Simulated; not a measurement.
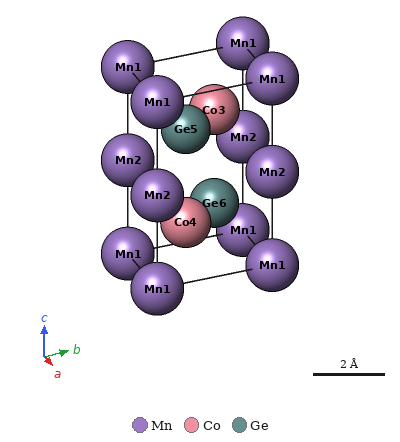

**Figure 1.** The structure (spheres-only view of the cell of the calculation, seen slightly off an axis; atoms are numbered from 1 in the order of the input). An atom can appear more than once, as a periodic image.

## Single-point calculation, with input and output: MnCoGe

MnCoGe (P6₃/mmc, 6 atoms in the cell), computed with DFT PBE, scalar-relativistic, plane waves, PAW, spin-polarised.

The structure derives from a Materials Project entry. Figures and captions count atoms from 1; the log counts them from 0 in places.

Log:
```
Engine: dft, aarch64-unknown-linux-gnu
Pseudopotentials: kind: paw
Pseudopotential: Mn, paw, valence charge 15, recommended cutoff 420 eV (normal), Mn.paw
Pseudopotential: Co, paw, valence charge 17, recommended cutoff 420 eV (normal), Co.paw
Pseudopotential: Ge, paw, valence charge 14, recommended cutoff 420 eV (normal), Ge.paw
Functional definition: PBE
  parameter kappa = 0.804
  parameter beta = 0.06672455060314922
  exchange = pbe_x(kappa = kappa, mu = beta*pi^2/3)
  correlation = pbe_c(beta = beta)
Crystal: 6 atoms, lattice volume = 89.473 Å³
Basis set: ecut = 500 eV, 2233 PW (Γ), exchange–correlation on 64×64×80 points (8 copies of the dense FFT grid, shifted against one another)
Bands: 60, of which v1, the nominal top of the filled ones, is band 46 counted from 1 (45 counted from 0)
Symmetry: 24 space group operations
Space group: P63/mmc (ITA 194), of the structure as read, at distance tolerance 4.5e-5 Å
Magnetic group: BNS 194.263 (UNI 1493), of the structure as read, at distance tolerance 4.5e-5 Å
k-points: 60 of 648
Non-local potential: Mn, projectors of the file, l = 0: 3, l = 1: 2, l = 2: 3, l = 3: 1
Non-local potential: Co, projectors of the file, l = 0: 3, l = 1: 2, l = 2: 3, l = 3: 1
Non-local potential: Ge, projectors of the file, l = 0: 2, l = 1: 2, l = 2: 3, l = 3: 1
PAW form: soft (Blöchl's): semilocal exchange-correlation on the pseudo side does not see the compensation charge
PAW one-centre angular grid: Mn, 590 points (default); XC on 64 Gauss nodes
PAW one-centre angular grid: Co, 590 points (default); XC on 64 Gauss nodes
PAW one-centre angular grid: Ge, 590 points (default); XC on 64 Gauss nodes
Initial density: superposition of atomic densities (chi_scale 0.1, normalization cell)
Starting moments: Σ|m| = 6.46 μB on 6 of 6 sites
Initial wavefunctions: pseudopotential atomic-orbital guess
Functional: x = pbe(κ = 0.804, μ = 0.2195149727645171), c = pbe(β = 0.06672455060314922)
iter 1 solved again at ethr=1.16e-3 eV; its pass at ethr=3.10e-3 eV (dr2=1.07e0 eV) is discarded
SCF iter   1: F=—  HF=-26634.723842 eV  |F-HF|=—  |Δ(HF+E_count)|=         —  Δρ=4.71e-2 (↑3.37e-2 ↓4.71e-2)  dr2=1.07e0  dr2_m=1.17e0  M=7.058 μB ∫|m|=7.622 μB  β_m=0.30  ethr=1.16e-3  ⟨swp⟩=1.5  Hψ=30633  notcnv=0
Mixer restart at iter 1: flushing history
preconditioner: auto → Kerker (q_TF=auto, 2.741 Å⁻¹)  [metal: Δε(μ)=0.004 eV  Ē_g=13.136 eV  σ=0.050 eV  W_gap=0.05  n_scr=22 (ndim 8)  ℏωp=30.4 eV  f_vac=0.000  D(μ)=6.34/eV (n_scr^D=72)]
spin=Collinear: Kerker preconditioning applied to the charge; magnetization (m = ρ↑ − ρ↓) channel mixes plain (no charge-response kernel on spin).
SCF iter   2: F=—  HF=-26636.651410 eV  |F-HF|=—  |Δ(HF+E_count)|=    1.93e0  Δρ=4.53e-2 (↑4.53e-2 ↓4.03e-2)  dr2=8.56e-1  dr2_m=1.35e0  M=7.648 μB ∫|m|=8.256 μB  β_m=0.65  ethr=1.16e-3  ⟨swp⟩=2.0  Hψ=8852  notcnv=0
SCF iter   3: F=—  HF=-26639.227933 eV  |F-HF|=—  |Δ(HF+E_count)|=    2.58e0  Δρ=3.67e-2 (↑3.67e-2 ↓2.31e-2)  dr2=6.55e-1  dr2_m=6.47e-1  M=8.087 μB ∫|m|=8.770 μB  β_m=0.82  ethr=9.30e-4  ⟨swp⟩=2.2  Hψ=10613  notcnv=0  defer=551
SCF iter   4: F=—  HF=-26639.932432 eV  |F-HF|=—  |Δ(HF+E_count)|=   7.04e-1  Δρ=1.37e-2 (↑1.37e-2 ↓5.90e-3)  dr2=1.94e-1  dr2_m=5.04e-2  M=8.237 μB ∫|m|=9.032 μB  β_m=0.80  ethr=7.12e-4  ⟨swp⟩=2.5  Hψ=10748  notcnv=0  defer=627
SCF iter   5: F=—  HF=-26639.887159 eV  |F-HF|=—  |Δ(HF+E_count)|=   4.53e-2  Δρ=1.25e-2 (↑9.19e-3 ↓1.25e-2)  dr2=2.06e-1  dr2_m=9.48e-3  M=8.220 μB ∫|m|=9.028 μB  β_m=0.60  ethr=2.10e-4  ⟨swp⟩=2.9  Hψ=15069  notcnv=0  defer=626
SCF iter   6: F=—  HF=-26639.886013 eV  |F-HF|=—  |Δ(HF+E_count)|=   1.15e-3  Δρ=6.80e-3 (↑2.71e-3 ↓6.80e-3)  dr2=3.92e-2  dr2_m=4.78e-3  M=8.241 μB ∫|m|=9.057 μB  β_m=0.80  ethr=2.10e-4  ⟨swp⟩=2.0  Hψ=9246  notcnv=0  defer=625
SCF iter   7: F=—  HF=-26639.904704 eV  |F-HF|=—  |Δ(HF+E_count)|=   1.87e-2  Δρ=2.95e-3 (↑1.15e-3 ↓2.95e-3)  dr2=1.11e-2  dr2_m=8.91e-4  M=8.296 μB ∫|m|=9.123 μB  β_m=0.86  ethr=4.26e-5  ⟨swp⟩=2.0  Hψ=13783  notcnv=0  defer=625
SCF iter   8: F=—  HF=-26639.905015 eV  |F-HF|=—  |Δ(HF+E_count)|=   3.12e-4  Δρ=1.64e-3 (↑1.64e-3 ↓9.77e-4)  dr2=3.42e-3  dr2_m=3.30e-4  M=8.300 μB ∫|m|=9.129 μB  β_m=0.80  ethr=1.21e-5  ⟨swp⟩=2.0  Hψ=12215  notcnv=0  defer=624
SCF iter   9: F=—  HF=-26639.904963 eV  |F-HF|=—  |Δ(HF+E_count)|=   5.23e-5  Δρ=7.74e-4 (↑7.74e-4 ↓4.98e-4)  dr2=4.14e-4  dr2_m=2.21e-4  M=8.300 μB ∫|m|=9.131 μB  β_m=0.83  ethr=3.72e-6  ⟨swp⟩=2.0  Hψ=11052  notcnv=0  defer=616
SCF iter  10: F=—  HF=-26639.904940 eV  |F-HF|=—  |Δ(HF+E_count)|=   2.28e-5  Δρ=3.16e-4 (↑1.25e-4 ↓3.16e-4)  dr2=4.61e-5  dr2_m=3.68e-5  M=8.306 μB ∫|m|=9.140 μB  β_m=0.90  ethr=4.51e-7  ⟨swp⟩=2.0  Hψ=9103  notcnv=0  defer=616
SCF iter  11: F=—  HF=-26639.904941 eV  |F-HF|=—  |Δ(HF+E_count)|=   1.36e-7  Δρ=1.44e-4 (↑6.51e-5 ↓1.44e-4)  dr2=3.27e-5  dr2_m=1.44e-6  M=8.309 μB ∫|m|=9.144 μB  β_m=0.95  ethr=5.01e-8  ⟨swp⟩=2.0  Hψ=10262  notcnv=0  defer=616
SCF iter  12: F=—  HF=-26639.904939 eV  |F-HF|=—  |Δ(HF+E_count)|=   1.57e-6  Δρ=3.88e-5 (↑3.88e-5 ↓3.11e-5)  dr2=3.46e-6  dr2_m=8.76e-8  M=8.310 μB ∫|m|=9.144 μB  β_m=0.96  ethr=3.56e-8  ⟨swp⟩=2.0  Hψ=8268  notcnv=0  defer=616
SCF iter  13: F=—  HF=-26639.904939 eV  |F-HF|=—  |Δ(HF+E_count)|=   1.62e-7  Δρ=4.15e-5 (↑4.15e-5 ↓1.85e-5)  dr2=1.68e-6  dr2_m=1.41e-7  M=8.309 μB ∫|m|=9.143 μB  β_m=0.75  ethr=3.76e-9  ⟨swp⟩=2.3  Hψ=10893  notcnv=0  defer=616
SCF iter  14: F=—  HF=-26639.904939 eV  |F-HF|=—  |Δ(HF+E_count)|=   2.19e-7  Δρ=2.22e-5 (↑2.22e-5 ↓7.97e-6)  dr2=4.28e-7  dr2_m=5.10e-8  M=8.309 μB ∫|m|=9.143 μB  β_m=0.87  ethr=1.82e-9  ⟨swp⟩=2.2  Hψ=8590  notcnv=0  defer=616
SCF iter  15: F=—  HF=-26639.904939 eV  |F-HF|=—  |Δ(HF+E_count)|=   6.09e-8  Δρ=6.32e-6 (↑4.53e-6 ↓6.32e-6)  dr2=6.73e-8  dr2_m=5.87e-9  M=8.309 μB ∫|m|=9.143 μB  β_m=0.67  ethr=4.66e-10  ⟨swp⟩=2.0  Hψ=9021  notcnv=0  defer=616
SCF iter  16: F=-26639.904939 eV  HF=-26639.904939 eV  |F-HF|=9.04e-9  |Δ(HF+E_count)|=   1.80e-9  Δρ=1.81e-6 (↑1.81e-6 ↓1.71e-6)  dr2=9.24e-9  dr2_m=4.71e-11  M=8.309 μB ∫|m|=9.143 μB  ethr=7.32e-11  ⟨swp⟩=7.8  Hψ=28129  notcnv=0
SCF 1 converged in 16 iterations: F = -26639.904939 eV  dr2 = 9.24e-9
  greatest PAW one-centre occupation: 1.002 electrons in one spin orbital (limit 2), on the Mn atom at site 1 (counted from 0), in its partial waves of l = 1
```

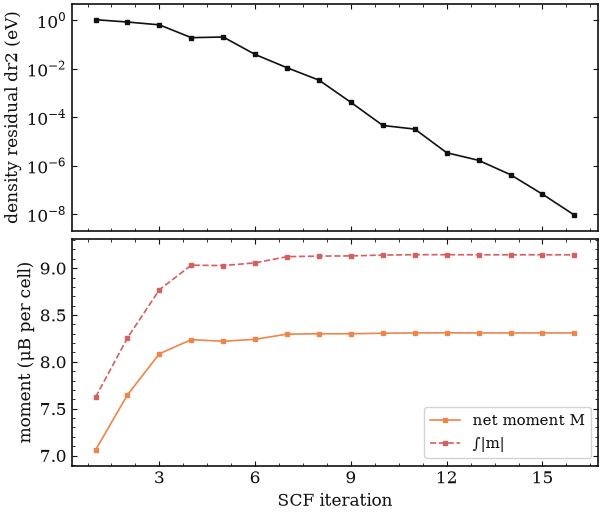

**Figure 2.** Convergence of the self-consistent field: density residual dr2 and magnetic moment against the SCF iteration. The residual falls almost steadily, with no more than small rises. The net moment goes from 7.1 to 8.3 μB per cell.

```
WARN: an SCF from ferrimagnetic starting moments (-3.58, 3.58, 0.46, 0.46, -0.07, -0.07 Bohr magnetons, atom by atom) was not made, by what the run has read of turns of its moments that order reads lower: the deck asks for what bars it, or types moments that do (magnetization.spin_polarized, in the input reference, names some of the keys), or the run goes by scf.lower_state_search: light, the default, which as a rule tries one only behind a close that has lost an order of both signs, or on which an open d or half-filled 4f shell of a PAW file has lost a moment that was set nearer to Hund's than to what is left; or, under a Hubbard U, one that names an f shell that the input leaves bare beside given moments, or a larger moment for a shell of low spin that is given one. standard, with a start from the atoms, tries one behind each close (in a relaxation, ahead of its steps or at their end). To set out from that order, type those moments (crystal.atoms[].spin; where shells were raised to Hund's moment, beside crystal.symmetry.detect: false) under scf.lower_state_search: light. The bands of the close that named these starting moments, or of the one ahead of a search that led to it (under cold or Methfessel-Paxton smearing those of the Gaussian ahead of it) read a cost of -98.83 meV for the turn to them, carried on from a small turn (-98.83 by the pairs of d shells alone)
SCF converged after 16 iterations
Magnetization: 8.3093 μB (50.1547 up, 41.8453 down)
Absolute magnetization: 9.1470 μB (∫|ρ↑−ρ↓|, with the PAW one-centre terms)
Spin contamination: 0.3509 ħ² per cell (⟨S²⟩ above its minimum at these occupations)
Per-site moments (μB) at R_I (Å): [(3.544714684692665, 1.12740174652875), (3.544714684692662, 1.12740174652875), (0.685023871947348, 1.0353839007089953), (0.6850238719473478, 1.0353839007089953), (-0.08324288146566408, 1.0353839007089953), (-0.08324288146566447, 1.0353839007089953)]
Free energy (F): -26639.904939 eV
Harris-Foulkes:  -26639.904939 eV  (|F-HF|=9.04e-9)
Internal energy: -26639.899460 eV  (E = F + TS)
E sigma→0 (E₀):  -26639.902200 eV
Entropy (-TS):   -0.005478 eV (-0.913 meV/atom)
Fermi energy:    13.952163 eV
--- Per-component energies (eV) ---
  E_band       = -1281.832772
  E_kinetic    = 1726.565750
  E_local      = -14404.618243  (includes V_loc(G=0)·N_el)
  E_nonlocal   = 2253.384768
  E_hartree    = 6096.802687
  E_xc         = -688.373714
  E_vxc        = -819.844709  (∫ρ·V_xc dr)
  E_paw        = -9688.311459  (= ΣΔE_a)
  E_vpaw       = -2230.932331  (= ΣTr[D̂ρ^β])
  E_aug_tail   = 0.000099  (compensation charges beyond the density's cutoff)
  E_ewald      = -11935.349349
  E_smearing   = -0.005478  (= −TS)
  E_closure    = 0.000000  (closes the sum)
  Σ components = -26639.904939   (vs F -26639.904939, Δ=0.00e0)
--- Forces (eV/Å), atoms counted from 1 ---
  atom   1  Mn     0.00000000     0.00000000     0.00000000
  atom   2  Mn     0.00000000    -0.00000000     0.00000000
  atom   3  Co    -0.00000000    -0.00000000     0.00000000
  atom   4  Co     0.00000000     0.00000000    -0.00000000
  atom   5  Ge     0.00000000     0.00000000    -0.00000000
  atom   6  Ge    -0.00000000    -0.00000000     0.00000000
  max |Σ_I F_I| component: 2.31e-17 eV/Å
--- Stress (GPa, compression-positive) ---
      -20.098122       0.000000       0.000000
        0.000000     -20.098122       0.000000
        0.000000       0.000000     -11.742475
  P = ⅓ Tr σ = -17.3129 GPa (-173.129 kbar)
--- Band table (eV; the first three rows and the last of 120) ---
  k-point 0 ↑: bands = ["-80.9024", "-80.9023", "-67.0344", "-67.0196", "-44.2226", "-44.2207", "-44.1966", "-44.1966", "-44.1960", "-44.1960", "-35.8213", "-35.7939", "-35.7939", "-35.7798", "-35.7798", "-35.6756", "-10.5824", "-10.5786", "-10.5614", "-10.5614", "-10.5485", "-10.5485", "-10.5191", "-10.5191", "-10.5187", "-10.5187", "2.7947", "5.8490", "8.8076", "9.6758", "9.6758", "10.2599", "10.9174", "10.9174", "11.0032", "11.0032", "11.1994", "11.1994", "12.3031", "12.3031", "12.5482", "12.7743", "12.7743", "12.7912", "12.7912", "13.1532", "13.3434", "13.3434", "13.5895", "15.1631", "16.2030", "16.2030", "16.3893", "16.3893", "16.4337", "16.5969", "17.7875", "17.7875", "21.5455", "21.5554"]
  k-point 1 ↑: bands = ["-80.9024", "-80.9023", "-67.0338", "-67.0202", "-44.2225", "-44.2208", "-44.1966", "-44.1966", "-44.1960", "-44.1960", "-35.8158", "-35.7933", "-35.7933", "-35.7803", "-35.7803", "-35.6812", "-10.5820", "-10.5785", "-10.5610", "-10.5610", "-10.5491", "-10.5491", "-10.5190", "-10.5190", "-10.5186", "-10.5186", "2.8687", "5.6213", "9.0096", "9.7048", "9.7048", "10.3147", "10.8530", "10.8530", "10.9376", "10.9376", "11.2725", "11.2725", "12.3324", "12.3324", "12.4770", "12.7270", "12.7270", "12.8536", "12.8536", "12.9679", "13.3285", "13.3285", "13.8089", "15.2642", "15.6940", "16.2301", "16.2301", "16.4580", "16.4580", "17.3771", "17.7217", "17.7217", "20.7847", "20.7847"]
  k-point 2 ↑: bands = ["-80.9024", "-80.9023", "-67.0322", "-67.0218", "-44.2223", "-44.2210", "-44.1965", "-44.1965", "-44.1961", "-44.1961", "-35.8001", "-35.7918", "-35.7918", "-35.7818", "-35.7818", "-35.6971", "-10.5812", "-10.5786", "-10.5597", "-10.5597", "-10.5507", "-10.5507", "-10.5187", "-10.5187", "-10.5185", "-10.5185", "3.0880", "5.0965", "9.4685", "9.7912", "9.7912", "10.4529", "10.6050", "10.6050", "10.9955", "10.9955", "11.3082", "11.3082", "12.2707", "12.4079", "12.4079", "12.6405", "12.6813", "12.6813", "12.9389", "12.9389", "13.2850", "13.2850", "14.1318", "15.0636", "15.6813", "16.3111", "16.3111", "16.6243", "16.6243", "17.6072", "17.6072", "18.0974", "19.7865", "19.7865"]
  k-point 59 ↓: bands = ["-80.0691", "-80.0691", "-63.1866", "-63.1866", "-43.4277", "-43.4277", "-43.4276", "-43.4276", "-43.3198", "-43.3198", "-32.0180", "-32.0180", "-32.0016", "-32.0016", "-32.0014", "-32.0014", "-10.5955", "-10.5955", "-10.5734", "-10.5734", "-10.5721", "-10.5721", "-10.5398", "-10.5398", "-10.5394", "-10.5394", "5.2226", "5.2226", "8.7867", "8.7867", "9.7182", "9.7182", "11.8720", "11.8720", "12.7059", "12.7059", "12.9889", "12.9889", "13.2559", "13.2559", "13.3441", "13.3441", "14.7146", "14.7146", "14.8327", "14.8327", "15.0982", "15.0982", "15.5610", "15.5610", "15.8371", "15.8371", "18.9974", "18.9974", "19.3321", "19.3321", "21.0718", "21.0718", "22.1127", "22.1127"]
--- Löwdin populations: 6 sites ---
  site symbol       q [e]    m [muB]
     0     Mn     14.3153     3.7170
     1     Mn     14.3153     3.7170
     2     Co     16.6286     0.6719
     3     Co     16.6286     0.6719
     4     Ge     14.7295    -0.2089
     5     Ge     14.7295    -0.2089
  spilling = 0.007100 (of n_electrons = 92.000000)
--- Bader charges: 6 sites ---
  site symbol  charge [e]  shift [e]    m [muB]
     0     Mn      0.5515     0.0000     3.6485
     1     Mn      0.5515     0.0000     3.6485
     2     Co     -0.2386     0.0006     0.6477
     3     Co     -0.2386     0.0006     0.6477
     4     Ge     -0.3129     0.0006    -0.1416
     5     Ge     -0.3129     0.0006    -0.1416
  estimated error of the sums over rays = 6.7e-4 e
```

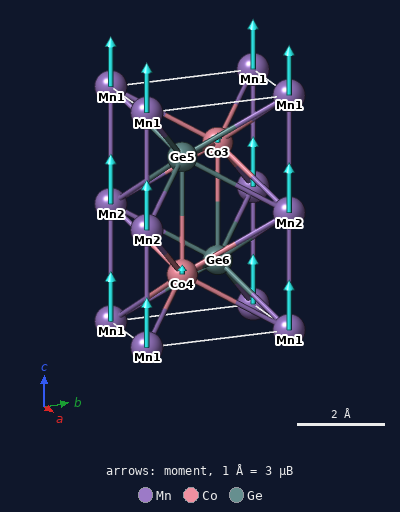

**Figure 3.** Magnetic moments of the sites as teal arrows (ball-and-stick view of the cell of the calculation, seen slightly off an axis; atoms are numbered from 1 in the order of the input); small moments hardly show. The run is collinear, so the axis drawn is arbitrary. Site moments: Mn1, Mn2 (3.54 μB); Co3, Co4 (0.69 μB); Ge5, Ge6 (−0.08 μB). They are counted near the atoms and needn't add up to the moment of the cell.

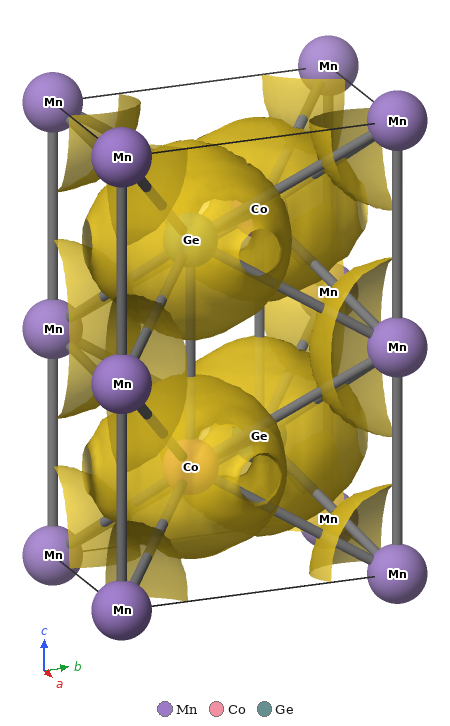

**Figure 4.** Isosurface of the valence electron density at 0.3 e/Å³ (yellow), seen slightly off an axis. Sticks mark near contacts. The outline is the cell set on symmetry axes. At this value the density is joined into sheets; it holds about 90 % of the electrons treated as valence (semicore included). It is pinched off along the Mn–Mn (2.73 Å), Mn–Co (2.86 Å) and Mn–Ge (2.86 Å) contacts. On the grid the lowest density along these lines, outside the cores, is 0.36 e/Å³ (Co–Ge, 2.51 Å), 0.21 e/Å³ (Mn–Mn, 2.73 Å), 0.18 e/Å³ (Mn–Co, 2.86 Å) and 0.19 e/Å³ (Mn–Ge, 2.86 Å). Core electrons are frozen (PAW), so the fields are smoothed inside the atomic spheres.

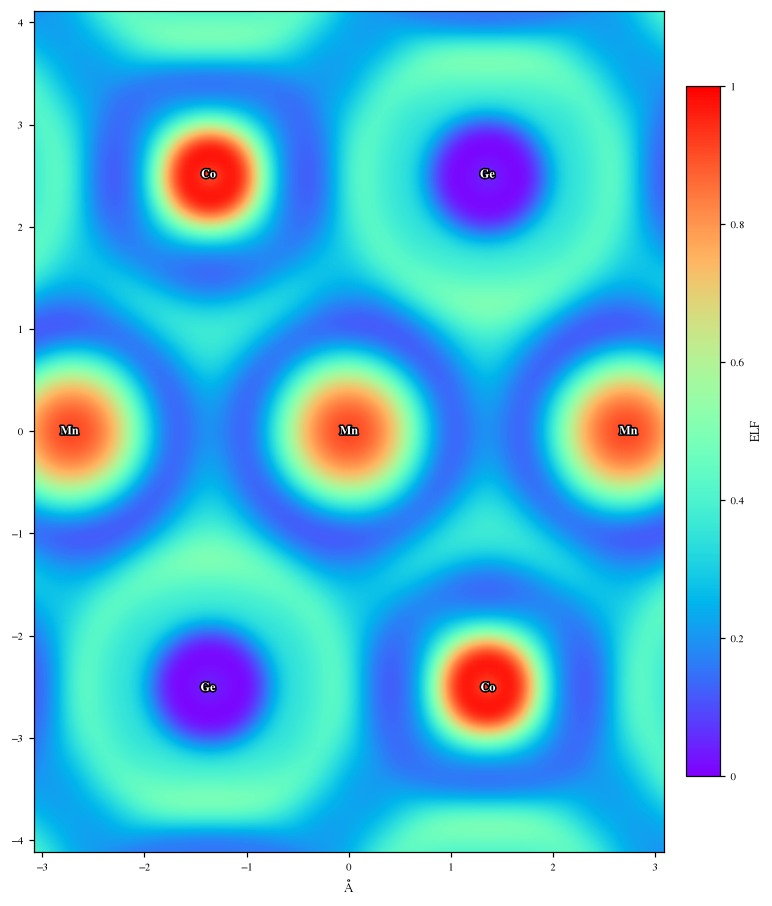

**Figure 5.** ELF on the (110) plane of the conventional cell. Atoms in the plane: Mn, Co and Ge. Mn–Mn (2.73 Å): the ELF is about 0.20 at the midpoint (no shared electron pair). Mn–Co (2.86 Å): the ELF is about 0.30 at the midpoint; no localised pair between them. Mn–Ge (2.86 Å): the ELF is about 0.35 at the midpoint; no shared electron pair. Co–Ge (2.73 Å): the ELF is about 0.35 at the midpoint (no localised pair between them). The strong features right at Mn and Co lie inside the PAW spheres (semicore, d or f shells) and say nothing about bonding.

This output came from the following input.

Input:
```yaml
crystal:
  lattice:
    - [4.3474849003, 0.0, 0.0]
    - [-2.1737424502, 3.7650323662, 0.0]
    - [0.0, 0.0, 5.4661902862]
  atoms:
    - { symbol: Mn, position: [0.0, 0.0, 0.0], spin: 2.7 }
    - { symbol: Mn, position: [0.0, 0.0, 0.5], spin: 2.7 }
    - { symbol: Co, position: [0.33333333, 0.66666667, 0.75], spin: 0.46 }
    - { symbol: Co, position: [0.66666667, 0.33333333, 0.25], spin: 0.46 }
    - { symbol: Ge, position: [0.66666667, 0.33333333, 0.75], spin: -0.07 }
    - { symbol: Ge, position: [0.33333333, 0.66666667, 0.25], spin: -0.07 }
magnetization:
  spin_polarized: true
basis:
  ecutwfc: 500
  fft_grid_basis: typed
kpoints:
  mp_grid: { grid: [9, 9, 8] }
hamiltonian:
  xc: pbe
  pseudopotentials: { kind: paw }
scf:
  occupations: { method: gaussian, width: 0.05 }
output:
  forces: true
  stress: true
  eigenvalues: true
  bader: true
  write_density: true
  volumetric_format: npy
  populations: true
  elf: true
```

Command:
```bash
dft run input.yaml --threads 2 --pin off --max-ram 4096MiB --backend cpu --events-out ev --progress --plain --runs-dir out
```

Results in brief:

| quantity | value |
| --- | --- |
| outcome | converged |
| space group (tolerance 0.01 Å) | P6₃/mmc (194) |
| electrons treated | 92 |
| free energy | −26639.9049 eV |
| Fermi energy | 13.952 eV |
| gap on the k-point mesh | none (metallic) |
| net moment of the cell | 8.31 μB |
| integrated absolute moment | 9.15 μB |
| pressure | −17.31 GPa |
| largest force (length of the vector) | under 0.001 eV/Å |
| hardware | 2 threads of Arm Neoverse N1, 98 GiB of memory available, shared host |
| wall time | 2.3 min (CPU time 4.5 min) |
| peak memory | 0.85 GiB |

Notes:

The electronic state found may not be the lowest one. Warnings of the run: another magnetic order may lie lower. The cell is under a tension of 17.3 GPa at this level, so it is not at its equilibrium volume.
